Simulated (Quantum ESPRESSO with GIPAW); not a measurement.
## CaZnSi2O6 (Petedunnite): NMR parameters from first principles

Wanted: NMR shieldings for each site of CaZnSi2O6 (Petedunnite).

Method: DFT, PBEsol, plane-wave PAW (pslibrary 1.0.0 recipes), scalar-relativistic, GIPAW; a patched development version of the program, in Quantum ESPRESSO with GIPAW 8.0dev (patched build).

## Step 1: Set-up

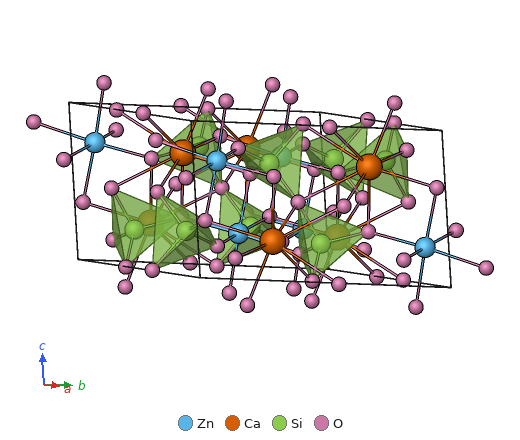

The starting structure, seen slightly off an axis (zinc blue, calcium orange, silicon green, oxygen pink). This picture shows the conventional cell, with its axes. Some periodic images of atoms are drawn too.

The cell is an entry of the Crystallography Open Database; it need not be the form that is stable at ambient conditions.

This structure had its atoms relaxed beforehand (DFT, PBEsol, plane-wave PAW (pslibrary 1.0.0 recipes), Quantum ESPRESSO with GIPAW), starting from the database entry, since shieldings follow bond lengths closely.

## Step 2: The SCF step

The shielding is a linear response of the occupied states, which this run provides. It is converged far beyond what an energy needs, since the response uses the wavefunctions themselves. No empty states are asked for: the response is solved without them. The mesh has a spacing of 0.33 Å⁻¹ at most. The PAW files were made with ld1.x from the pslibrary 1.0.0 recipes, with GIPAW reconstruction switched on.

Input file run_scf.py:

```python
from ase import Atoms
from ase.calculators.espresso import Espresso, EspressoProfile

atoms = Atoms(
    ['Zn', 'Zn', 'Ca', 'Ca', 'Si', 'Si', 'Si', 'Si', 'O', 'O', 'O', 'O', 'O', 'O', 'O', 'O', 'O', 'O', 'O', 'O'],
    cell=[
        [4.89775000, -4.48905000, 0.00000000],
        [4.89775000, 4.48905000, 0.00000000],
        [-1.45027872, 0.00000000, 5.04675070],
    ],
    scaled_positions=[
        [0.90548316, 0.09451684, 0.25000000],
        [0.09451684, 0.90548316, 0.75000000],
        [0.29847622, 0.70152378, 0.25000000],
        [0.70152378, 0.29847622, 0.75000000],
        [0.37989109, 0.19341173, 0.22922311],
        [0.80658827, 0.62010891, 0.27077689],
        [0.62010891, 0.80658827, 0.77077689],
        [0.19341173, 0.37989109, 0.72922311],
        [0.37055320, 0.33222851, 0.99408014],
        [0.66777149, 0.62944680, 0.50591986],
        [0.62944680, 0.66777149, 0.00591986],
        [0.33222851, 0.37055320, 0.49408014],
        [0.61087880, 0.11050260, 0.32420007],
        [0.88949740, 0.38912120, 0.17579993],
        [0.38912120, 0.88949740, 0.67579993],
        [0.11050260, 0.61087880, 0.82420007],
        [0.20441238, 0.02578820, 0.14356619],
        [0.97421180, 0.79558762, 0.35643381],
        [0.79558762, 0.97421180, 0.85643381],
        [0.02578820, 0.20441238, 0.64356619],
    ],
    pbc=True,
)
atoms.calc = Espresso(
    profile=EspressoProfile(command='mpirun -np 4 pw.x -nk 4', pseudo_dir='./'),
    pseudopotentials={
        'Zn': 'Zn.pbesol-dn-kjpaw_psl.1.0.0-gipaw.UPF',
        'Ca': 'Ca.pbesol-spn-kjpaw_psl.1.0.0-gipaw.UPF',
        'Si': 'Si.pbesol-n-kjpaw_psl.1.0.0-gipaw.UPF',
        'O': 'O.pbesol-n-kjpaw_psl.1.0.0-gipaw.UPF',
    },
    input_data={
        'control': {'calculation': 'scf', 'prefix': 'x', 'outdir': './tmp/'},
        'system': {'ecutwfc': 55, 'ecutrho': 330, 'nbnd': 66},
        'electrons': {'conv_thr': 1.0e-10, 'mixing_beta': 0.7, 'electron_maxstep': 100},
    },
    kpts=(3, 3, 4),
    koffset=(0, 0, 0),
)
print('energy', atoms.get_potential_energy(), 'eV')
```

ASE writes espresso.pwi from it and starts pw.x, whose log goes to espresso.pwo.

On the command line:

```bash
> python run_scf.py
```

Output:

```text
Warning: card &CELL ignored
Warning: card &FCP ignored
Warning: card &RISM ignored

     using ibrav=0 with symmetry is DISCOURAGED, use correct ibrav instead

     bravais-lattice index     =            0
     lattice parameter (alat)  =      12.5549  a.u.
     unit-cell volume          =    1497.5782 (a.u.)^3
     number of atoms/cell      =           20
     number of atomic types    =            4
     number of electrons       =       132.00
     number of Kohn-Sham states=           66
     kinetic-energy cutoff     =      55.0000  Ry
     charge density cutoff     =     330.0000  Ry
     scf convergence threshold =      1.0E-10
     mixing beta               =       0.7000
     number of iterations used =            8  plain     mixing
     Exchange-correlation= SLA-PW-PSX-PSC
                           (   1   4  10   8   0   0   0)
[...]
Zn               12.00    65.38000     Zn( 1.00)
     Ca               10.00    40.07800     Ca( 1.00)
     Si                4.00    28.08500     Si( 1.00)
     O                 6.00    15.99900     O ( 1.00)

      4 Sym. Ops., with inversion, found ( 2 have fractional translation)
[...]
number of k points=    14
[...]
Dense  grid:   151645 G-vectors     FFT dimensions: (  75,  75,  60)

     Smooth grid:    82545 G-vectors     FFT dimensions: (  60,  60,  48)

     Check: negative core charge=   -0.000003

     Initial potential from superposition of free atoms

     starting charge     131.9816, renormalised to     132.0000
     Starting wfcs are   98 randomized atomic wfcs

     Self-consistent Calculation

     iteration #  1     ecut=    55.00 Ry     beta= 0.70
     Davidson diagonalization with overlap
     ethr =  1.00E-02,  avg # of iterations =  2.0

     total energy              =   -1420.28222254 Ry
     estimated scf accuracy    <       5.26426124 Ry

     iteration #  2     ecut=    55.00 Ry     beta= 0.70
     Davidson diagonalization with overlap
     ethr =  3.99E-03,  avg # of iterations =  6.9

     total energy              =   -1423.63347005 Ry
     estimated scf accuracy    <       2.97437783 Ry

     iteration #  3     ecut=    55.00 Ry     beta= 0.70
     Davidson diagonalization with overlap
     ethr =  2.25E-03,  avg # of iterations =  2.0

     total energy              =   -1423.33157552 Ry
     estimated scf accuracy    <       0.78293314 Ry

[...]
total energy              =   -1424.11224348 Ry
[...]
iteration # 41     ecut=    55.00 Ry     beta= 0.70
     Davidson diagonalization with overlap
     ethr =  1.05E-12,  avg # of iterations =  4.4

     total energy              =   -1424.11224348 Ry
     estimated scf accuracy    <          2.5E-10 Ry

     iteration # 42     ecut=    55.00 Ry     beta= 0.70
     Davidson diagonalization with overlap
     ethr =  1.93E-13,  avg # of iterations =  5.6

     End of self-consistent calculation
     [one-electron energies left out]

!    total energy              =   -1424.11224348 Ry
     total all-electron energy =    -14015.381509 Ry
     estimated scf accuracy    <          7.2E-11 Ry

     The total energy is the sum of the following terms:
     one-electron contribution =    -316.89152426 Ry
     hartree contribution      =     260.61989413 Ry
     xc contribution           =    -232.30272320 Ry
     ewald contribution        =    -584.38169974 Ry
     one-center paw contrib.   =    -551.15619040 Ry

     convergence has been achieved in  42 iterations
[...]
JOB DONE.
```

Run time: 6.1 min. Hardware: 4 MPI ranks of Arm Neoverse V2, shared host; peak memory 1.4 GiB; 24 min of CPU time.

It converged in 42 cycles to an estimated accuracy of 7e-11 Ry, on 14 irreducible k-points.

(Continued in part 2 of 2.)

[Banner, clock, file and message-heading lines were taken out of the pw.x and gipaw.x logs.]

[Logs are printed without paths, hosts, clocks, repeated set-up lines and the standing remarks that a program may print on its own settings, such as how far it seeks lower states.]

[Hosts, paths, dates, database ids (printed as entryN), source tags and the programs' standing remarks are cut or masked in the printed files.]

[Where no reference line passes its bar on scatter, no shift is given, so a measured shift of this compound may stand uncompared.]
